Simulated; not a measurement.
# NiO seen along its three axes

NiO in the trigonal space group R3̄m; a = 2.886 Å and c = 6.972 Å. The picture shows the structure after relaxing cell and atoms with LDA.

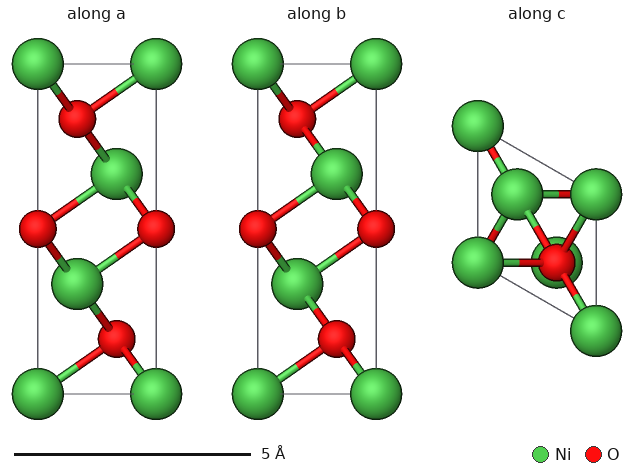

Down c the outline of the cell is a rhombus with angles of 60° and 120°, 2.89 Å on a side. The other two views show the cell's height c = 6.97 Å.

Atoms that lie behind one another merge in such a view: the 16 balls drawn show at 10 places down a, 10 places down b and 6 places down c.

Run time: 50 s on 8 threads of Arm Neoverse N1, shared host (cell relaxation, LDA, spin-polarised, NiO, 4 atoms, k-mesh 12×12×12, cutoff 420 eV).
